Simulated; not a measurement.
**Te3As2 (Kalgoorlieite): a sound gap and some common mistakes**

How do typical input mistakes show in the output? The test case is Te3As2 (Kalgoorlieite).

Program: an electronic-structure code. Level of theory: DFT, LDA, plane waves, PAW. Results are calculated unless marked as measured.

**1. The starting structure**

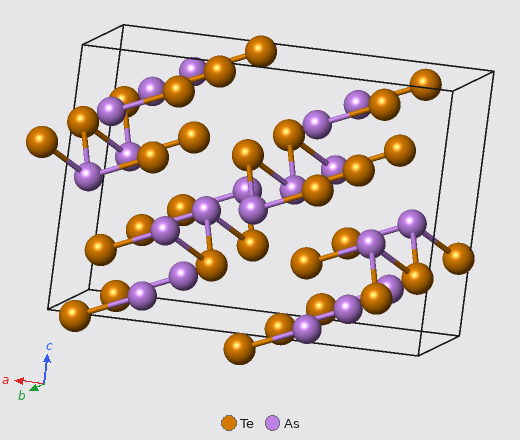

The cell as given, from a free direction (tellurium orange, arsenic purple). 1×2×1 cells are drawn. This picture shows the conventional cell, with its axes. Some periodic images of atoms are drawn too.

The cell and positions come from the Crystallography Open Database and are kept as given unless a step says otherwise. Spin-orbit coupling is left out unless a step names it. The default PAW set here is soft_2. Its files were made with PBE.

**2. The sound run: LDA bands**

Levels along a band path, at the cheap level, show where the edges lie and whether the meshes to come will hold them.

input.yaml

```yaml
crystal:
  lattice:
    - [7.17865, -2.00995, 0.0]
    - [7.17865, 2.00995, 0.0]
    - [-0.8811692412, 0.0, 9.859702925]
  atoms:
    - { symbol: Te, position: [0.0289, 0.0289, 0.2868] }
    - { symbol: Te, position: [0.9711, 0.9711, 0.7132] }
    - { symbol: Te, position: [0.7777, 0.7777, 0.339] }
    - { symbol: Te, position: [0.2223, 0.2223, 0.661] }
    - { symbol: Te, position: [0.3744, 0.3744, 0.0355] }
    - { symbol: Te, position: [0.6256, 0.6256, 0.9645] }
    - { symbol: As, position: [0.2026, 0.2026, 0.1408] }
    - { symbol: As, position: [0.7974, 0.7974, 0.8592] }
    - { symbol: As, position: [0.6133, 0.6133, 0.4406] }
    - { symbol: As, position: [0.3867, 0.3867, 0.5594] }
kpoints:
  mp_grid: { grid: [6, 6, 2] }
  band_path:
    path:
      - [[0.0, 0.0, 0.0], [-0.26975513, 0.26975513, 0.0]]
      - [[-0.73024487, -0.26975513, 0.0], [-0.5, -0.5, 0.0], [0.0, 0.0, 0.0], [-0.5, -0.5, 0.5], [-0.73279539, -0.26720461, 0.5]]
      - [[-0.26720461, 0.26720461, 0.5], [0.0, 0.0, 0.5], [0.0, 0.0, 0.0]]
      - [[-0.5, 0.0, 0.5], [0.0, 0.0, 0.0], [-0.5, 0.0, 0.0]]
    npoints: 10
hamiltonian:
  xc: lda
scf:
  occupations: { method: fermi_dirac, width: 0.02 }
  n_extra_bands: 7
output:
  eigenvalues: true
  forces: true
  stress: true
  write_density: true
  write_potential: true
  elf: true
  volumetric_format: npy
```

Run with:

```
dft run input.yaml --threads 3 --pin off --max-ram 92160MiB --backend cuda --events-out ev --progress --plain --runs-dir out --devices 1 --max-vram 13GiB
```

Numbers of over 12 decimals in the logs are rounded to 6 here.

The log of the run:

```text
scf.n_extra_bands = 7 over 78 filled bands (N_el = 156.0): the run solves 85 bands
GPUs: using 1 of 1 available (devices: 1).
Engine: dft, x86_64-unknown-linux-gnu
Pseudopotentials: kind: paw
Pseudopotential: Te, paw, valence charge 16, recommended cutoff 420 eV (normal), Te.paw
Pseudopotential: As, paw, valence charge 15, recommended cutoff 420 eV (normal), As.paw
Functional definition: SPW92
  exchange = slater_x
  correlation = pw_c
device memory: the entry about to start is reckoned to put 6.5 GiB on a device that reports 50.7 GiB free (of which the cap on the GPU budget leaves the run 13.0 GiB)
GPU FFT provider: cuFFT
GPU libraries: cuBLAS 13.8.2, cuFFT 12.4.0, cuSOLVER 12.3.4
Crystal: 10 atoms, lattice volume = 284.526 Å³
Basis set: ecut = 420 eV, 5571 PW (Γ)
Bands: 85, of which v1, the nominal top of the filled ones, is band 78 counted from 1 (77 counted from 0)
Symmetry: 4 space group operations
Space group: C2/m (ITA 12), of the structure as read, at distance tolerance 6.6e-5 Å
k-points: 26 of 72
Non-local potential: Te, projectors of the file, l = 0: 2, l = 1: 2, l = 2: 2, l = 3: 2
Non-local potential: As, projectors of the file, l = 0: 2, l = 1: 2, l = 2: 3, l = 3: 1
PAW form: soft (Blöchl's): semilocal exchange-correlation on the pseudo side does not see the compensation charge
PAW frozen core: Te, regenerated for the run's functional, and the local potential with it (the file was generated under x = pbe(κ = 0.804, μ = 0.219515), c = pbe(β = 0.066725))
PAW frozen core: As, regenerated for the run's functional, and the local potential with it (the file was generated under x = pbe(κ = 0.804, μ = 0.219515), c = pbe(β = 0.066725))
PAW one-centre angular grid: Te, 590 points (default); XC on 64 Gauss nodes
PAW one-centre angular grid: As, 590 points (default); XC on 64 Gauss nodes
Initial density: superposition of atomic densities (neutral atoms: chi_scale 0, normalization atom), corrected by the library's trained network
Initial wavefunctions: pseudopotential atomic-orbital guess
GPU buffer pool allocated for 180000 grid points (all kernels)
GPU transforms: local potential and band sums: pruned to the plane-wave sphere, on 50×50×72
Functional: x = slater, c = lda
SCF iter   1: F=—  HF=-60057.862891 eV  |F-HF|=—  |Δ(HF+E_count)|=         —  Δρ=4.55e-3  dr2=4.47e-2  ethr=1.77e-3  ⟨swp⟩=6.3  Hψ=8602  notcnv=0
preconditioner: auto → Resta (q_TF=auto, 2.468 Å⁻¹)  ε∞=6.0  [insulator: Δε(μ)=0.432 eV  Ē_g=7.378 eV  σ=0.020 eV  W_gap=1.00  n_scr=66 (ndim 8)  ℏωp=16.5 eV  f_vac=0.017  D(μ)=0.00/eV (n_scr^D=0)  ε∞_Penn≈6.0]
SCF iter   2: F=—  HF=-60057.846558 eV  |F-HF|=—  |Δ(HF+E_count)|=   1.63e-2  Δρ=2.46e-3  dr2=1.03e-2  ethr=2.86e-5  ⟨swp⟩=2.2  Hψ=3454  notcnv=0  defer=49
SCF iter   3: F=—  HF=-60057.844002 eV  |F-HF|=—  |Δ(HF+E_count)|=   2.56e-3  Δρ=4.86e-4  dr2=1.25e-3  ethr=6.59e-6  ⟨swp⟩=3.0  Hψ=4323  notcnv=0  defer=49
SCF iter   4: F=—  HF=-60057.843989 eV  |F-HF|=—  |Δ(HF+E_count)|=   1.33e-5  Δρ=1.72e-4  dr2=1.60e-4  ethr=8.01e-7  ⟨swp⟩=2.0  Hψ=3408  notcnv=0  defer=49
SCF iter   5: F=—  HF=-60057.843213 eV  |F-HF|=—  |Δ(HF+E_count)|=   7.76e-4  Δρ=5.13e-5  dr2=1.39e-5  ethr=1.02e-7  ⟨swp⟩=2.2  Hψ=3409  notcnv=0  defer=49
SCF iter   6: F=—  HF=-60057.844111 eV  |F-HF|=—  |Δ(HF+E_count)|=   8.99e-4  Δρ=2.12e-5  dr2=2.67e-6  ethr=8.94e-9  ⟨swp⟩=2.2  Hψ=2990  notcnv=0  defer=49
SCF iter   7: F=—  HF=-60057.844111 eV  |F-HF|=—  |Δ(HF+E_count)|=   1.79e-8  Δρ=6.77e-6  dr2=3.52e-7  ethr=1.71e-9  ⟨swp⟩=2.4  Hψ=3227  notcnv=0  defer=49
SCF iter   8: F=-60057.844111 eV  HF=-60057.844111 eV  |F-HF|=5.16e-8  |Δ(HF+E_count)|=   1.13e-8  Δρ=2.78e-6  dr2=4.62e-8  ethr=6.41e-11  ⟨swp⟩=14.4  Hψ=19533  notcnv=0
SCF 1 converged in 8 iterations: F = -60057.844111 eV  dr2 = 4.62e-8
[...]
device memory: the entry about to start is reckoned to put 4.9 GiB on a device that reports 42.6 GiB free (of which the cap on the GPU budget leaves the run 13.0 GiB)
NSCF: frozen V_eff on 94 k-points
SCF converged after 8 iterations
Free energy (F): -60057.844111 eV
Harris-Foulkes:  -60057.844111 eV  (|F-HF|=5.16e-8)
Internal energy: -60057.844110 eV  (E = F + TS)
E sigma→0 (E₀):  -60057.844111 eV
Entropy (-TS):   -0.000001 eV (-0.000 meV/atom)
Fermi energy:    9.157778 eV
--- Per-component energies (eV) ---
  E_band       = -2562.381975
  E_kinetic    = 1499.242412
  E_local      = -15038.096693  (includes V_loc(G=0)·N_el)
  E_nonlocal   = -4491.454293
  E_hartree    = 8897.080498
  E_xc         = -1058.786887
  E_vxc        = -946.711777  (∫ρ·V_xc dr)
  E_paw        = -34069.626828  (= ΣΔE_a)
  E_vpaw       = -1379.543199  (= ΣTr[D̂ρ^β])
  E_aug_tail   = -0.001168  (compensation charges beyond the density's cutoff)
  E_ewald      = -15808.574038
  E_core_change = 12.372887  (= ΣΔE_core)
  E_smearing   = -0.000001  (= −TS)
  E_closure    = 0.000000  (closes the sum)
  Σ components = -60057.844111   (vs F -60057.844111, Δ=0.00e0)
--- Forces (eV/Å), atoms counted from 1 ---
  atom   1  Te     0.13271808     0.00000000    -0.05021308
  atom   2  Te    -0.13271808     0.00000000     0.05021308
  atom   3  Te     0.02061522     0.00000000    -0.05988708
  atom   4  Te    -0.02061522     0.00000000     0.05988708
  atom   5  Te    -0.09268133     0.00000000    -0.04941790
  atom   6  Te     0.09268133     0.00000000     0.04941790
  atom   7  As    -0.02167604     0.00000000     0.10433902
  atom   8  As     0.02167604     0.00000000    -0.10433902
  atom   9  As     0.04342208     0.00000000     0.08449312
  atom  10  As    -0.04342208     0.00000000    -0.08449312
  max |Σ_I F_I| component: 1.39e-17 eV/Å
--- Stress (GPa, compression-positive) ---
       -1.951977       0.000000      -0.451380
        0.000000      -1.781880       0.000000
       -0.451379       0.000000      -1.883258
  P = ⅓ Tr σ = -1.8724 GPa (-18.724 kbar)
--- Band table (eV; the first three rows and the last of 26) ---
  k-point 0: bands = [... 74 lower, 8.3222, 8.3575, 8.5278, 8.5340, 10.0150, 10.2712, 10.5641, 10.7729, ... 3 higher]
  k-point 1: bands = [... 74 lower, 8.4339, 8.6169, 8.7376, 8.7799, 9.6993, 9.7789, 10.1378, 10.2914, ... 3 higher]
  k-point 2: bands = [... 74 lower, 8.2154, 8.4199, 8.5979, 8.8843, 10.1379, 10.2459, 10.4262, 10.6484, ... 3 higher]
  k-point 25: bands = [... 74 lower, 8.3660, 8.6282, 8.7208, 8.8196, 9.3462, 9.4314, 9.8837, 10.4467, ... 3 higher]
```

Wall time 15 s (1 × NVIDIA H100 80GB HBM3 (shared by 6 runs) with 3 threads of AMD EPYC 7R13 (Zen 3), shared host); peak memory 1.2 GiB; 31 s of CPU time.

In the SCF lines HF is the Harris–Foulkes energy and dr2 the Hartree energy of the density residual, in eV; the loop may stop once dr2 is under the threshold and the program's other checks hold. Hψ counts applications of the Hamiltonian.

This step gave:

| Quantity | Value |
| --- | --- |
| pressure | -1.872 GPa |
| filled bands | 78 |
| gap | 0.3758 eV |
| valence top at | k = (-0.592, -0.408, 0.000) |
| conduction bottom at | M_2 |
| least direct gap | 0.4246 eV |

The gap is indirect, with the least direct gap 0.05 eV higher.

**3. Faulty input 1**

input.yaml, the sections that differ from step 2:

```yaml
kpoints:
  mp_grid: { grid: [6, 6, 2] }
  band_path:
    path:
      - [0.0, 0.0, 0.0]
      - [-0.26975513, 0.26975513, 0.0]
      - [-0.73024487, -0.26975513, 0.0]
      - [-0.5, -0.5, 0.0]
      - [-0.5, -0.5, 0.5]
      - [-0.73279539, -0.26720461, 0.5]
      - [-0.26720461, 0.26720461, 0.5]
      - [0.0, 0.0, 0.5]
      - [-0.592097948, -0.407902052, 0.0]
      - [0.0, 0.0, 0.3]
    npoints: 1
scf:
  occupations: { method: fermi_dirac, width: 0.02 }
  n_extra_bands: 7
  max_iter: 60
basis:
  ecutwfc: 100
# crystal, hamiltonian, output: as in step 2
```

The log of the run:

```text
Warning: basis.ecutwfc = 100 eV is below the records' recommended 420 eV, and the density's cutoff is lower with it unless basis.ecutrho_ratio is high enough to keep the records' density cutoff: compare with a run at a higher cutoff
[...]
GPUs: using 1 of 1 available (devices: 1).
[...]
GPU FFT provider: cuFFT
GPU libraries: cuBLAS 13.8.2, cuFFT 12.4.0, cuSOLVER 12.3.4
Crystal: 10 atoms, lattice volume = 284.526 Å³
Basis set: ecut = 100 eV, 649 PW (Γ)
Bands: 85, of which v1, the nominal top of the filled ones, is band 78 counted from 1 (77 counted from 0)
Symmetry: 4 space group operations
[...]
k-points: 26 of 72
[...]
GPU buffer pool allocated for 22500 grid points (all kernels)
[...]
SCF iter   1: F=—  HF=-58548.160938 eV  |F-HF|=—  |Δ(HF+E_count)|=         —  Δρ=6.20e-1  dr2=7.32e2  ethr=1.77e-3  ⟨swp⟩=4.6  Hψ=6724  notcnv=0
[...]
SCF iter  14: F=-57868.255044 eV  HF=-57868.255044 eV  |F-HF|=1.57e-9  |Δ(HF+E_count)|=   2.71e-8  Δρ=4.92e-7  dr2=1.92e-9  ethr=6.41e-11  ⟨swp⟩=17.0  Hψ=13594  notcnv=0
SCF 1 converged in 14 iterations: F = -57868.255044 eV  dr2 = 1.92e-9
[...]
NSCF: frozen V_eff on 10 k-points
SCF converged after 14 iterations
Free energy (F): -57868.255044 eV
[...]
Internal energy: -57868.255044 eV  (E = F + TS)
E sigma→0 (E₀):  -57868.255044 eV
Fermi energy:    5.381854 eV
[...]
--- Forces (eV/Å), atoms counted from 1 ---
  atom   1  Te     6.74695913     0.00000000     9.69766981
  atom   2  Te    -6.74695913     0.00000000    -9.69766981
  atom   3  Te    -4.71716500     0.00000000    -3.26760514
  atom   4  Te     4.71716500     0.00000000     3.26760514
  atom   5  Te   -17.03841878     0.00000000    -9.46386787
  atom   6  Te    17.03841878     0.00000000     9.46386787
  atom   7  As     2.99846964     0.00000000    -8.35548062
  atom   8  As    -2.99846964     0.00000000     8.35548062
  atom   9  As    -8.44467002     0.00000000    -6.29096083
  atom  10  As     8.44467002     0.00000000     6.29096083
  max |Σ_I F_I| component: 0.00e0 eV/Å
--- Stress (GPa, compression-positive) ---
      -20.942648       0.000000      -8.784215
        0.000000     -80.058009       0.000000
       -8.784215       0.000000     -47.527806
  P = ⅓ Tr σ = -49.5095 GPa (-495.095 kbar)
--- Band table (eV; the first three rows and the last of 26) ---
  k-point 0: bands = [... 74 lower, 4.7255, 4.7521, 4.7790, 4.7944, 5.8892, 6.1943, 6.7980, 6.8741, ... 3 higher]
  k-point 1: bands = [... 74 lower, 4.5636, 4.6875, 4.8635, 4.9786, 6.0245, 6.1296, 6.5877, 6.6736, ... 3 higher]
  k-point 2: bands = [... 74 lower, 4.6075, 4.7382, 4.7486, 4.9172, 6.4309, 6.4635, 6.5838, 6.6661, ... 3 higher]
  k-point 25: bands = [... 74 lower, 4.6789, 4.7534, 4.8099, 4.9508, 5.7699, 6.0162, 6.4649, 6.7746, ... 3 higher]
```

It took 6.5 s on 1 × NVIDIA H100 80GB HBM3 (shared by 6 runs) with 3 threads; peak memory 0.98 GiB.

It printed:

* Fermi energy: 5.382 eV
* pressure: -49.51 GPa
* gap: 0.7914 eV
* least direct gap: 0.8191 eV

**Question.** What is the fault?

The run ended normally, though the input holds a fault or crude settings.

The fault: cutoff far too low. The basis can't hold the pseudo-orbitals, so levels and energy are far off. The gap by band count reads 0.79 eV against 0.38 eV.

**4. Faulty input 2**

Changes to input.yaml since step 3:

```diff
@@ -34,5 +34,5 @@
 scf:
-  occupations: { method: fermi_dirac, width: 0.02 }
+  occupations: { method: fixed }
   n_extra_bands: 7
-  max_iter: 60
+  max_iter: 2
 output:
@@ -41,7 +41 @@
   stress: true
-  write_density: true
-  write_potential: true
-  elf: true
-  volumetric_format: npy
-basis:
-  ecutwfc: 100
```

The log of the run:

```text
scf.n_extra_bands = 7 over 78 filled bands (N_el = 156.0): the run solves 85 bands
GPUs: using 1 of 1 available (devices: 1).
Engine: dft, x86_64-unknown-linux-gnu
Pseudopotentials: kind: paw
Pseudopotential: Te, paw, valence charge 16, recommended cutoff 420 eV (normal), Te.paw
Pseudopotential: As, paw, valence charge 15, recommended cutoff 420 eV (normal), As.paw
Functional definition: SPW92
  exchange = slater_x
  correlation = pw_c
device memory: the entry about to start is reckoned to put 6.5 GiB on a device that reports 62.9 GiB free (of which the cap on the GPU budget leaves the run 13.0 GiB)
GPU FFT provider: cuFFT
GPU libraries: cuBLAS 13.8.2, cuFFT 12.4.0, cuSOLVER 12.3.4
Crystal: 10 atoms, lattice volume = 284.526 Å³
Basis set: ecut = 420 eV, 5571 PW (Γ)
Bands: 85, of which v1, the nominal top of the filled ones, is band 78 counted from 1 (77 counted from 0)
Symmetry: 4 space group operations
Space group: C2/m (ITA 12), of the structure as read, at distance tolerance 6.6e-5 Å
k-points: 26 of 72
Non-local potential: Te, projectors of the file, l = 0: 2, l = 1: 2, l = 2: 2, l = 3: 2
Non-local potential: As, projectors of the file, l = 0: 2, l = 1: 2, l = 2: 3, l = 3: 1
PAW form: soft (Blöchl's): semilocal exchange-correlation on the pseudo side does not see the compensation charge
PAW frozen core: Te, regenerated for the run's functional, and the local potential with it (the file was generated under x = pbe(κ = 0.804, μ = 0.219515), c = pbe(β = 0.066725))
PAW frozen core: As, regenerated for the run's functional, and the local potential with it (the file was generated under x = pbe(κ = 0.804, μ = 0.219515), c = pbe(β = 0.066725))
PAW one-centre angular grid: Te, 590 points (default); XC on 64 Gauss nodes
PAW one-centre angular grid: As, 590 points (default); XC on 64 Gauss nodes
Initial density: superposition of atomic densities (neutral atoms: chi_scale 0, normalization atom), corrected by the library's trained network
Initial wavefunctions: pseudopotential atomic-orbital guess
GPU buffer pool allocated for 180000 grid points (all kernels)
GPU transforms: local potential and band sums: pruned to the plane-wave sphere, on 50×50×72
Functional: x = slater, c = lda
SCF iter   1: F=—  HF=-60057.859480 eV  |F-HF|=—  |Δ(HF+E_count)|=         —  Δρ=4.67e-3  dr2=4.60e-2  ethr=1.77e-3  ⟨swp⟩=8.6  Hψ=21774  notcnv=0
preconditioner: auto → Resta (q_TF=auto, 2.468 Å⁻¹)  ε∞=6.0  [insulator: Δε(μ)=0.432 eV  Ē_g=7.378 eV  n_scr=66 (ndim 8)  ℏωp=16.5 eV  f_vac=0.017  ε∞_Penn≈6.0]
SCF iter   2: F=—  HF=-60057.847233 eV  |F-HF|=—  |Δ(HF+E_count)|=   1.22e-2  Δρ=2.40e-3  dr2=1.01e-2  ethr=2.95e-5  ⟨swp⟩=5.2  Hψ=10067  notcnv=0
Error: did not converge after 2 iterations: dr2 = 1.01e-2 (threshold 1.00e-7), under the density mixer `msr1`, which `scf.mixing.algorithm: auto` chose by the deck's other keys (type `scf.mixing.algorithm: msr1` to keep it); at k-index 19, counted from 0 in this SCF's own list of k-points, the highest band that the last eigensolve's fill by count filled, 8.859365 eV, and the lowest that it left empty, 9.391464 eV, la [...]
```

Elapsed: 10 s, on 1 × NVIDIA H100 80GB HBM3 (shared by 6 runs) with 3 threads; peak memory 0.9 GiB.

Q: What is the fault?

The run stopped without converging, so none of its numbers is a property of the system.

The program's message: “Error: did not converge after 2 iterations: dr2 = 1.01e-2 (threshold 1.00e-7), under the density mixer `msr1`, which `scf.mixing.algorithm: auto` chose by the deck's other keys (type `scf.mixing.algor …”

The fault: too few SCF iterations. The loop ends before the density is self-consistent.

[end of part 1 of 2]

[Paths, hosts, dates, memory and timing lines, banners, echoed tables and standing remarks are left out of the program output.]

[Logs are printed without paths, hosts, clocks, repeated set-up lines and the standing remarks that a program may print on its own settings, such as how far it seeks lower states.]

[Runs of the session that timed out or met a known fault of the program may be left out.]

[Cells called generated may have been cut or substituted from an entry of the Crystallography Open Database or the Materials Project.]

[Hosts, paths, dates, database ids (printed as entryN), source tags and the programs' standing remarks are cut or masked in the printed files.]
